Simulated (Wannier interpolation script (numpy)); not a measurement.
# ZrRu: spin Hall effect against filling

ZrRu, cubic, space group Pm3̄m (No. 221), a = 3.253 Å. The run is a PBE calculation with spin–orbit coupling in the unnamed code; Wannier functions (4 × 4 × 4 k-points) carry it to the 76 × 76 × 76 points of the sum, with Fermi occupations at 300 K. The component σ^z_xy gives the flow along x of spin along z when the field points along y; the unit is (ħ/e) S/cm, and numbers given in ħ/2e are twice as large. In this cubic crystal one number holds for every such set of perpendicular axes, up to the sign.

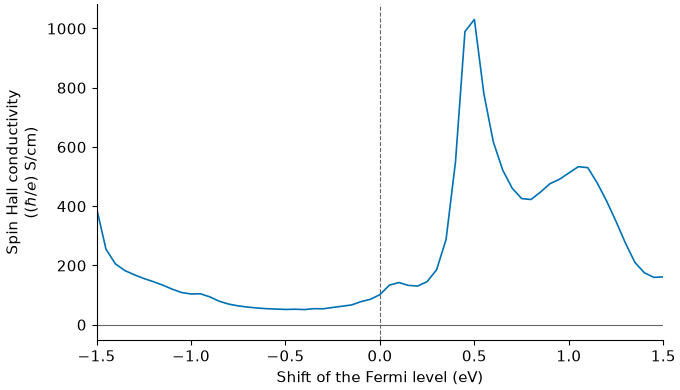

The spin Hall conductivity of the neutral crystal, at zero shift, is 102 (ħ/e) S/cm. A shift by up to 0.1 eV either way takes it anywhere between 78 and 142 (ħ/e) S/cm. It keeps its sign over the range shown. The curve lies farthest from zero at +0.50 eV, with 1030 (ħ/e) S/cm. Other potentials or Wannier functions can move such values by a tenth or more. Small kinks in the curve can come from the finite mesh. The bands are held fixed while the Fermi level moves. What impurities add to the effect isn't part of this sum.

Cost of the run (Wannier interpolation script, sums over meshes up to 76×76×76, PBE, spin-orbit, ZrRu, 2 atoms, k-mesh 4×4×4, cutoff 910 eV): 49 s of wall time on 2 threads of Arm Neoverse V2, shared host. The earlier runs whose files it reads are not counted.
